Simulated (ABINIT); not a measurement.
# A GW chain in ABINIT: CsSnBr3 (Pm-3m), part 2 of 3

How does a plane-wave GW calculation on CsSnBr3 (Pm-3m) run from the first input to the gap?

ABINIT 10.8.3; PBE and many-body steps on it, plane waves. Known limits of the many-body steps: not at the basis limit; screening runs away on this mesh; no spin-orbit coupling; coarse k mesh.

So far. Step 2 (Ground state): The gap is direct, at (0.500, 0.500, 0.500).

## 3. Bands along the symmetry lines

Level of this step: DFT, PBE, plane waves, norm-conserving pseudopotentials (ABINIT).

The cheap functional maps the bands first; the places of the edges decide which points the dearer methods must see.

Input file run.abi:

```
acell 3*1.0 Angstrom
rprim 
  5.784800000000 0.000000000000 0.000000000000
  0.000000000000 5.784800000000 0.000000000000
  0.000000000000 0.000000000000 5.784800000000
ntypat 3
znucl 55 50 35
natom 5
typat 1 2 3 3 3
xred 
  0.000000000000 0.000000000000 0.000000000000
  0.500000000000 0.500000000000 0.500000000000
  0.500000000000 0.000000000000 0.500000000000
  0.500000000000 0.500000000000 0.000000000000
  0.000000000000 0.500000000000 0.500000000000
pp_dirpath "pseudos"
pseudos "Cs.upf, Sn.upf, Br.upf"
ecut 38
iscf -2
irdden 1
kptopt 0
nkpt 50
kpt 
  0.00000000 0.00000000 0.00000000
  0.00000000 0.06250000 0.00000000
  0.00000000 0.12500000 0.00000000
  0.00000000 0.18750000 0.00000000
  0.00000000 0.25000000 0.00000000
  0.00000000 0.31250000 0.00000000
  0.00000000 0.37500000 0.00000000
  0.00000000 0.43750000 0.00000000
  0.00000000 0.50000000 0.00000000
  0.06250000 0.50000000 0.00000000
  0.12500000 0.50000000 0.00000000
  0.18750000 0.50000000 0.00000000
  0.25000000 0.50000000 0.00000000
  0.31250000 0.50000000 0.00000000
  0.37500000 0.50000000 0.00000000
  0.43750000 0.50000000 0.00000000
  0.50000000 0.50000000 0.00000000
  0.43750000 0.43750000 0.00000000
  0.37500000 0.37500000 0.00000000
  0.31250000 0.31250000 0.00000000
  0.25000000 0.25000000 0.00000000
  0.18750000 0.18750000 0.00000000
  0.12500000 0.12500000 0.00000000
  0.06250000 0.06250000 0.00000000
  0.00000000 0.00000000 0.00000000
  0.06250000 0.06250000 0.06250000
  0.12500000 0.12500000 0.12500000
  0.18750000 0.18750000 0.18750000
  0.25000000 0.25000000 0.25000000
  0.31250000 0.31250000 0.31250000
  0.37500000 0.37500000 0.37500000
  0.43750000 0.43750000 0.43750000
  0.50000000 0.50000000 0.50000000
  0.43750000 0.50000000 0.43750000
  0.37500000 0.50000000 0.37500000
  0.31250000 0.50000000 0.31250000
  0.25000000 0.50000000 0.25000000
  0.18750000 0.50000000 0.18750000
  0.12500000 0.50000000 0.12500000
  0.06250000 0.50000000 0.06250000
  0.00000000 0.50000000 0.00000000
  0.50000000 0.50000000 0.50000000
  0.50000000 0.50000000 0.43750000
  0.50000000 0.50000000 0.37500000
  0.50000000 0.50000000 0.31250000
  0.50000000 0.50000000 0.25000000
  0.50000000 0.50000000 0.18750000
  0.50000000 0.50000000 0.12500000
  0.50000000 0.50000000 0.06250000
  0.50000000 0.50000000 0.00000000
istwfk *1
nband 48
nbdbuf 2
tolwfr 1e-08
nstep 40
prtwf 0
prtvol 0
indata_prefix "in"
outdata_prefix "out"
tmpdata_prefix "tmp"
```

Command:

```sh
> OMP_NUM_THREADS=1 mpirun -n 8 abinit run.abi > log
```

Numbers of over 12 decimals in the logs are rounded to 6 here.

Log:

```text
.Version 10.8.3 of ABINIT. v10.8.2 released Aug 2026.

 Symmetries : space group Pm -3 m (#221); Bravais cP (primitive cubic)
[... echo of the input left out ...]
== DATASET  1 ==================================================================
-   mpi_nproc: 8, omp_nthreads: 1 (-1 if OMP is not activated)

--- !DatasetInfo
iteration_state: {dtset: 1, }
dimensions: {natom: 5, nkpt: 50, mband: 48, nsppol: 1, nspinor: 1, nspden: 1, mpw: 14771, }
cutoff_energies: {ecut:  38.0, pawecutdg:  -1.0, }
electrons: {nelect:   8.20000000E+01, charge:   0.00000000E+00, occopt:   1.00000000E+00, tsmear:   1.00000000E-02, }

 Real(R)+Recip(G) space primitive vectors, cartesian coordinates (Bohr,Bohr^-1):
 R(1)= 10.9316877  0.0000000  0.0000000  G(1)=  0.0914772  0.0000000  0.0000000
 R(2)=  0.0000000 10.9316877  0.0000000  G(2)=  0.0000000  0.0914772  0.0000000
 R(3)=  0.0000000  0.0000000 10.9316877  G(3)=  0.0000000  0.0000000  0.0914772
 Unit cell volume ucvol=  1.3063563E+03 bohr^3
 Angles (23,13,12)=  9.00000000E+01  9.00000000E+01  9.00000000E+01 degrees

 getcut: wavevector=  0.0000  0.0000  0.0000  ngfft=  64  64  64
         ecut(hartree)=     38.000   => boxcut(ratio)=   2.10977

--- Pseudopotential description ------------------------------------------------
- Cs Generated using ONCVPSP code by D. R. Hamann
- 55.00000   9.00000  171031                  znucl, zion, pspdat
12 -101130 3 -1 2414                          pspcod,pspxc,lmax,lloc,mmax
     nproj     2     2     2     2
  pspatm : epsatm=   22.81663564
         --- l  ekb(1:nproj) -->
             0    6.176104    0.756334
             1    6.263084    0.786397
             2    3.737592    0.906929
[...]
pspatm: atomic psp has been read  and splines computed

- Sn Generated using ONCVPSP code by D. R. Hamann
- 50.00000  22.00000  171031                  znucl, zion, pspdat
12 -101130 2 -1 1628                          pspcod,pspxc,lmax,lloc,mmax
     nproj     2     2     2     0
  pspatm : epsatm=   27.31087254
         --- l  ekb(1:nproj) -->
[...]
pspatm: atomic psp has been read  and splines computed

- Br Generated using ONCVPSP code by D. R. Hamann
- 35.00000  17.00000  171031                  znucl, zion, pspdat
12 -101130 2 -1 1098                          pspcod,pspxc,lmax,lloc,mmax
     nproj     2     2     2     0
  pspatm : epsatm=   32.00824270
         --- l  ekb(1:nproj) -->
[...]
pspatm: atomic psp has been read  and splines computed

--------------------------------------------------------------------------------

================================================================================
 prteigrs : about to open file out_EIG
 Non-SCF case, kpt    1 (  0.00000  0.00000  0.00000), residuals and eigenvalues=
  8.67E-09  2.90E-09  4.17E-09  6.94E-09  7.44E-09  4.13E-09  6.08E-09  3.77E-09
[...]
Non-SCF case, kpt   49 (  0.50000  0.50000  0.06250), residuals and eigenvalues=
[...]
Non-SCF case, kpt   50 (  0.50000  0.50000  0.00000), residuals and eigenvalues=
[...]
-6.7367E-03 -5.9132E-03 -5.9132E-03  2.2802E-02  8.4663E-02  1.5585E-01
  1.5585E-01  2.6501E-01  2.7841E-01  2.9442E-01  3.0070E-01  3.1294E-01

--- !ResultsGS
iteration_state: {dtset: 1, }
comment   : Summary of ground state results
lattice_vectors:
- [ 10.9316877,   0.0000000,   0.0000000, ]
- [  0.0000000,  10.9316877,   0.0000000, ]
- [  0.0000000,   0.0000000,  10.9316877, ]
lattice_lengths: [  10.93169,   10.93169,   10.93169, ]
lattice_angles: [ 90.000,  90.000,  90.000, ] # degrees, (23, 13, 12)
lattice_volume:   1.3063563E+03
convergence: {deltae:  0.000E+00, res2:  0.000E+00, residm:  9.998E-09, diffor:  0.000E+00, }
etotal    :  -6.51292342E+02
entropy   :   0.00000000E+00
fermie    :   1.22544441E-01
cartesian_stress_tensor: null
pressure_GPa: null
xred      :
- [  0.0000E+00,   0.0000E+00,   0.0000E+00, Cs]
- [  5.0000E-01,   5.0000E-01,   5.0000E-01, Sn]
- [  5.0000E-01,   0.0000E+00,   5.0000E-01, Br]
- [  5.0000E-01,   5.0000E-01,   0.0000E+00, Br]
- [  0.0000E+00,   5.0000E-01,   5.0000E-01, Br]
cartesian_forces: null
force_length_stats: {min: null, max: null, mean: null, }

 Integrated electronic density in atomic spheres:
 ------------------------------------------------
 Atom  Sphere_radius  Integrated_density
[...]
================================================================================

 ----iterations are completed or convergence reached----

 Mean square residual over all n,k,spin=   60.681E-10; max=  99.984E-10
 reduced coordinates (array xred) for    5 atoms
[...]
0.500000000000      0.500000000000      0.000000000000
       0.000000000000      0.500000000000      0.500000000000

 cartesian coordinates (angstrom) at end:
    1      0.000000     0.000000     0.000000
    2      2.892400     2.892400     2.892400
    3      2.892400     0.000000     2.892400
    4      2.892400     2.892400     0.000000
    5      0.000000     2.892400     2.892400
 length scales=  1.889726125908  1.889726125908  1.889726125908 bohr
              =  1.000000000000  1.000000000000  1.000000000000 angstroms
 prteigrs : about to open file out_EIG
 Eigenvalues (hartree) for nkpt=  50  k points:
 kpt#   1, nband= 48, wtk=  1.00000, kpt=  0.0000  0.0000  0.0000 (reduced coord)
[...]
kpt#   2, nband= 48, wtk=  1.00000, kpt=  0.0000  0.0625  0.0000 (reduced coord)
[...]
kpt#   3, nband= 48, wtk=  1.00000, kpt=  0.0000  0.1250  0.0000 (reduced coord)
[...]
kpt#  49, nband= 48, wtk=  1.00000, kpt=  0.5000  0.5000  0.0625 (reduced coord)
[...]
kpt#  50, nband= 48, wtk=  1.00000, kpt=  0.5000  0.5000  0.0000 (reduced coord)
[...]
-0.07106   -0.03314   -0.00737   -0.00737   -0.00674   -0.00591   -0.00591    0.02280
   0.08466    0.15585    0.15585    0.26501    0.27841    0.29442    0.30070    0.31294

== END DATASET(S) ==============================================================
================================================================================

 -outvars: echo values of variables after computation  --------
            nband          48
             nkpt          50
          spgroup         221
 [... the other variables as echoed above ...]

 Calculation completed.
```

Wall time 4.5 min (8 MPI ranks of Arm Neoverse N1, shared host); peak memory 1.3 GiB; 36 min of CPU time.

This step gave:

```yaml
gap: 0.3529 eV
k_of_the_valence_top: 0.5, 0.5, 0.5
k_of_the_conduction_bottom: 0.5, 0.5, 0.5
least_direct_gap: 0.3529 eV
```

The gap is 0.353 eV, as in the run before at this level.

The electronic bands at the labelled points (eV, zero at the top of the highest filled band):

```
    point  band 38  band 39  band 40  band 41  band 42  band 43  band 44  band 45
        Γ    -3.22    -3.08    -3.08    -3.08     2.09     3.08     3.08     3.73
        X    -3.37    -3.21    -3.21    -2.11     1.39     3.55     4.16     4.18
        M    -3.50    -3.50    -2.71    -1.03     0.91     0.91     3.88     4.24
        Γ    -3.22    -3.08    -3.08    -3.08     2.09     3.08     3.08     3.73
        R    -2.70    -2.70    -2.70     0.00     0.35     0.35     0.35     3.57
        X    -3.37    -3.21    -3.21    -2.11     1.39     3.55     4.16     4.18
jump to R    -2.70    -2.70    -2.70     0.00     0.35     0.35     0.35     3.57
        M    -3.50    -3.50    -2.71    -1.03     0.91     0.91     3.88     4.24
```

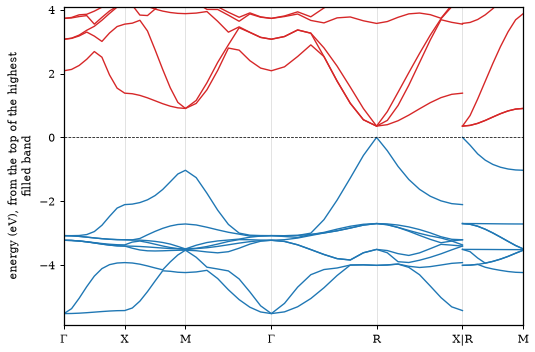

Electronic bands along the path; lines of filled and empty bands in two colours.

## 4. Empty states on the mesh, 2×2×2 mesh, 443 bands

The sums over transitions need many empty states on a uniform mesh; this step solves for them.

Input file run.abi:

```
acell 3*1.0 Angstrom
rprim 
  5.784800000000 0.000000000000 0.000000000000
  0.000000000000 5.784800000000 0.000000000000
  0.000000000000 0.000000000000 5.784800000000
ntypat 3
znucl 55 50 35
natom 5
typat 1 2 3 3 3
xred 
  0.000000000000 0.000000000000 0.000000000000
  0.500000000000 0.500000000000 0.500000000000
  0.500000000000 0.000000000000 0.500000000000
  0.500000000000 0.500000000000 0.000000000000
  0.000000000000 0.500000000000 0.500000000000
pp_dirpath "pseudos"
pseudos "Cs.upf, Sn.upf, Br.upf"
ecut 38
ngkpt 2 2 2
nshiftk 1
shiftk 0 0 0
kptopt 1
chksymbreak 0
iscf -2
irdden 1
istwfk *1
nband 443
nbdbuf 40
tolwfr 1e-09
nstep 60
prtvol 0
indata_prefix "in"
outdata_prefix "out"
tmpdata_prefix "tmp"
```

Log:

```text
.Version 10.8.3 of ABINIT. v10.8.2 released Aug 2026.

 Symmetries : space group Pm -3 m (#221); Bravais cP (primitive cubic)
[... echo of the input left out ...]
== DATASET  1 ==================================================================
-   mpi_nproc: 8, omp_nthreads: 1 (-1 if OMP is not activated)
-    --> not optimal distribution: autoparal keyword recommended in input file <--

--- !DatasetInfo
iteration_state: {dtset: 1, }
dimensions: {natom: 5, nkpt: 4, mband: 443, nsppol: 1, nspinor: 1, nspden: 1, mpw: 14771, }
cutoff_energies: {ecut:  38.0, pawecutdg:  -1.0, }
electrons: {nelect:   8.20000000E+01, charge:   0.00000000E+00, occopt:   1.00000000E+00, tsmear:   1.00000000E-02, }

 Real(R)+Recip(G) space primitive vectors, cartesian coordinates (Bohr,Bohr^-1):
 R(1)= 10.9316877  0.0000000  0.0000000  G(1)=  0.0914772  0.0000000  0.0000000
 R(2)=  0.0000000 10.9316877  0.0000000  G(2)=  0.0000000  0.0914772  0.0000000
 R(3)=  0.0000000  0.0000000 10.9316877  G(3)=  0.0000000  0.0000000  0.0914772
 Unit cell volume ucvol=  1.3063563E+03 bohr^3
 Angles (23,13,12)=  9.00000000E+01  9.00000000E+01  9.00000000E+01 degrees

 getcut: wavevector=  0.0000  0.0000  0.0000  ngfft=  64  64  64
         ecut(hartree)=     38.000   => boxcut(ratio)=   2.10977

--- Pseudopotential description ------------------------------------------------
- Cs Generated using ONCVPSP code by D. R. Hamann
- 55.00000   9.00000  171031                  znucl, zion, pspdat
12 -101130 3 -1 2414                          pspcod,pspxc,lmax,lloc,mmax
     nproj     2     2     2     2
  pspatm : epsatm=   22.81663564
         --- l  ekb(1:nproj) -->
             0    6.176104    0.756334
             1    6.263084    0.786397
             2    3.737592    0.906929
[...]
pspatm: atomic psp has been read  and splines computed

- Sn Generated using ONCVPSP code by D. R. Hamann
- 50.00000  22.00000  171031                  znucl, zion, pspdat
12 -101130 2 -1 1628                          pspcod,pspxc,lmax,lloc,mmax
     nproj     2     2     2     0
  pspatm : epsatm=   27.31087254
         --- l  ekb(1:nproj) -->
[...]
pspatm: atomic psp has been read  and splines computed

- Br Generated using ONCVPSP code by D. R. Hamann
- 35.00000  17.00000  171031                  znucl, zion, pspdat
12 -101130 2 -1 1098                          pspcod,pspxc,lmax,lloc,mmax
     nproj     2     2     2     0
  pspatm : epsatm=   32.00824270
         --- l  ekb(1:nproj) -->
[...]
pspatm: atomic psp has been read  and splines computed

--------------------------------------------------------------------------------

================================================================================
 prteigrs : about to open file out_EIG
 Non-SCF case, kpt    1 (  0.00000  0.00000  0.00000), residuals and eigenvalues=
  2.91E-10  5.83E-10  5.37E-10  8.31E-10  4.53E-10  4.13E-10  5.21E-10  3.16E-10
  3.96E-10  4.00E-10  2.66E-10  2.77E-10  3.43E-10  3.45E-10  3.32E-10  4.33E-10
  3.95E-10  3.79E-10  2.92E-10  7.47E-10  3.03E-10  3.98E-10  3.94E-10  4.17E-10
[...]
-4.6705E+00 -3.0451E+00 -3.0451E+00 -3.0451E+00 -2.1398E+00 -2.1398E+00
 -2.1398E+00 -2.1382E+00 -2.1382E+00 -2.1382E+00 -2.1382E+00 -2.1382E+00
 -2.1382E+00 -2.1338E+00 -2.1338E+00 -2.1338E+00 -2.1338E+00 -2.1338E+00
[...]
3.2043E+00  3.2043E+00  3.2269E+00  3.2270E+00  3.2271E+00  3.2337E+00
  3.2338E+00  3.2343E+00  3.2366E+00  3.2367E+00  3.2402E+00  3.2497E+00
  3.2501E+00  3.2539E+00  3.2583E+00  3.2590E+00  3.2688E+00
 prteigrs : prtvol=0 or 1, do not print more k-points.

--- !ResultsGS
iteration_state: {dtset: 1, }
comment   : Summary of ground state results
lattice_vectors:
- [ 10.9316877,   0.0000000,   0.0000000, ]
- [  0.0000000,  10.9316877,   0.0000000, ]
- [  0.0000000,   0.0000000,  10.9316877, ]
lattice_lengths: [  10.93169,   10.93169,   10.93169, ]
lattice_angles: [ 90.000,  90.000,  90.000, ] # degrees, (23, 13, 12)
lattice_volume:   1.3063563E+03
convergence: {deltae:  0.000E+00, res2:  0.000E+00, residm:  9.977E-10, diffor:  0.000E+00, }
etotal    :  -6.51292342E+02
entropy   :   0.00000000E+00
fermie    :   1.22544441E-01
cartesian_stress_tensor: null
pressure_GPa: null
xred      :
- [  0.0000E+00,   0.0000E+00,   0.0000E+00, Cs]
- [  5.0000E-01,   5.0000E-01,   5.0000E-01, Sn]
- [  5.0000E-01,   0.0000E+00,   5.0000E-01, Br]
- [  5.0000E-01,   5.0000E-01,   0.0000E+00, Br]
- [  0.0000E+00,   5.0000E-01,   5.0000E-01, Br]
cartesian_forces: null
force_length_stats: {min: null, max: null, mean: null, }

 Integrated electronic density in atomic spheres:
 ------------------------------------------------
 Atom  Sphere_radius  Integrated_density
[...]
================================================================================

 ----iterations are completed or convergence reached----

 Mean square residual over all n,k,spin=   46.117E-11; max=  99.769E-11
 reduced coordinates (array xred) for    5 atoms
[...]
0.000000000000      0.500000000000      0.500000000000

 cartesian coordinates (angstrom) at end:
    1      0.000000     0.000000     0.000000
    2      2.892400     2.892400     2.892400
    3      2.892400     0.000000     2.892400
    4      2.892400     2.892400     0.000000
    5      0.000000     2.892400     2.892400
 length scales=  1.889726125908  1.889726125908  1.889726125908 bohr
              =  1.000000000000  1.000000000000  1.000000000000 angstroms
 prteigrs : about to open file out_EIG
 Eigenvalues (hartree) for nkpt=   4  k points:
 kpt#   1, nband=443, wtk=  0.12500, kpt=  0.0000  0.0000  0.0000 (reduced coord)
[...]
3.19113    3.19538    3.20432    3.20434    3.22694    3.22700    3.22714    3.23369
   3.23376    3.23428    3.23662    3.23671    3.24021    3.24972    3.25010    3.25395
   3.25835    3.25899    3.26883
 prteigrs : prtvol=0 or 1, do not print more k-points.

== END DATASET(S) ==============================================================
================================================================================

 -outvars: echo values of variables after computation  --------
            nband         443
             nkpt           4
          spgroup         221
 [... the other variables as echoed above ...]

 Calculation completed.
```

Run time: 26 min. Hardware: 8 MPI ranks; peak memory 1.3 GiB.

This step gave:

| Quantity | Value |
| --- | --- |
| gap | 0.3529 eV |
| k of the valence top | 0.5, 0.5, 0.5 |
| k of the conduction bottom | 0.5, 0.5, 0.5 |
| least direct gap | 0.3529 eV |
| k points computed | 4 |
| lowest point of the top converged band, above the valence top | 80.7569 eV |

On this mesh the gap is 0.353 eV.

## 5. Screening, 2×2×2 mesh, 403 bands, screening to 130.6 eV

The RPA dielectric matrix is built and inverted for each q.

This step: RPA screening on PBE, plane waves, norm-conserving pseudopotentials.

Edit run.abi of step 4 so:

```diff
@@ -23,10 +23,11 @@
 chksymbreak 0
-iscf -2
-irdden 1
 istwfk *1
-nband 443
-nbdbuf 40
-tolwfr 1e-09
-nstep 60
-prtvol 0
+occopt 1
+irdwfk 1
+optdriver 3
+nband 403
+ecuteps 4.8
+inclvkb 2
+awtr 1
+symchi 1
 indata_prefix "in"
```

Log:

```text
.Version 10.8.3 of ABINIT. v10.8.2 released Aug 2026.

 Symmetries : space group Pm -3 m (#221); Bravais cP (primitive cubic)
[... echo of the input left out ...]
== DATASET  1 ==================================================================
-   mpi_nproc: 8, omp_nthreads: 1 (-1 if OMP is not activated)

--- !DatasetInfo
iteration_state: {dtset: 1, }
dimensions: {natom: 5, nkpt: 4, mband: 403, nsppol: 1, nspinor: 1, nspden: 1, mpw: 14771, }
cutoff_energies: {ecut:  38.0, pawecutdg:  -1.0, }
electrons: {nelect:   8.20000000E+01, charge:   0.00000000E+00, occopt:   1.00000000E+00, tsmear:   1.00000000E-02, }

 SCREENING: Calculation of the susceptibility and dielectric matrices

 Based on a program developped by R.W. Godby, V. Olevano, G. Onida, and L. Reining.
 Incorporated in ABINIT by V. Olevano, G.-M. Rignanese, and M. Torrent.
.Using double precision arithmetic ; gwpc =  8

[... cell and pseudopotentials left out ...]
--------------------------------------------------------------------------------

 ==== K-mesh for the wavefunctions ====
 Number of points in the irreducible wedge :     4
[... list of points left out ...]
 Together with 48 symmetry operations and time-reversal symmetry
 yields     8 points in the full Brillouin Zone.

 ==== Q-mesh for the screening function ====
 Number of points in the irreducible wedge :     4
[... list of points left out ...]
 Together with 48 symmetry operations and time-reversal symmetry
 yields     8 points in the full Brillouin Zone.

 setmesh: FFT mesh size selected  =    45x   45x   45
          total number of points  =        91125

 vcoul_init : cutoff-mode = AUXILIARY_FUNCTION
 q-points for optical limit:   1
     1)      0.000010    0.000020    0.000030

- screening: taking advantage of time-reversal symmetry
- Maximum band index for partially occupied states nbvw = 41
- Remaining bands to be divided among processors   nbcw = 362
- Number of bands treated by each node ~45

 Number of electrons calculated from density =   82.0000; Expected =   82.0000
 average of density, n =  0.062770
 r_s =    1.5609
 omega_plasma =   24.1675 [eV]

 calculating chi0 at frequencies [eV] :
  1    0.000000E+00    0.000000E+00
  2    0.000000E+00    2.416750E+01

--------------------------------------------------------------------------------
  q-point number  1        q = ( 0.000000, 0.000000, 0.000000) [r.l.u.]
--------------------------------------------------------------------------------
[... chi0 elements left out ...]
 For q-point:  0.000010 0.000020 0.000030
  dielectric constant = 299.5202
  dielectric constant without local fields = 396.3088

  Average fulfillment of the sum rule on Im[epsilon] for q-point    1 :     67.72  [%]
[... wings left out ...]
  q-point number  2        q = ( 0.500000, 0.000000, 0.000000) [r.l.u.]
--------------------------------------------------------------------------------
[... chi0 elements left out ...]
  Average fulfillment of the sum rule on Im[epsilon] for q-point    2 :     71.66  [%]

 [... 2 further q-points ...]
```

It took 8.8 min on 8 MPI ranks; peak memory 6.6 GiB.

Numbers from this step:

- ε∞ with local fields, on this mesh, along the program's q direction: 299.5
- the same without local fields: 396.3
- plasma frequency: 24.17 eV
- plane waves in the screening matrix: 691

Local fields lower ε∞ by 24 %. The value itself is an artefact of the mesh, where one narrow direct gap carries too much weight.

[end of part 2 of 3]

[Paths, hosts, dates, memory and timing lines, banners, echoed tables and standing remarks are left out of the program output.]

[Logs are printed without paths, hosts, clocks, repeated set-up lines and the standing remarks that a program may print on its own settings, such as how far it seeks lower states.]

[Runs of the session that timed out or met a known fault of the program may be left out.]

[Hosts, paths, dates, database ids (printed as entryN), source tags and the programs' standing remarks are cut or masked in the printed files.]

[G0W0 gaps are taken among the corrected bands and points alone; a level outside them can change the order at an edge.]

[Where the unnamed code stands beside ABINIT at settings called matched, ABINIT's density can come from a denser mesh and the files from another edition; pairs whose starting gaps differed by over 0.03 eV were left out, so agreement reads better than it is.]
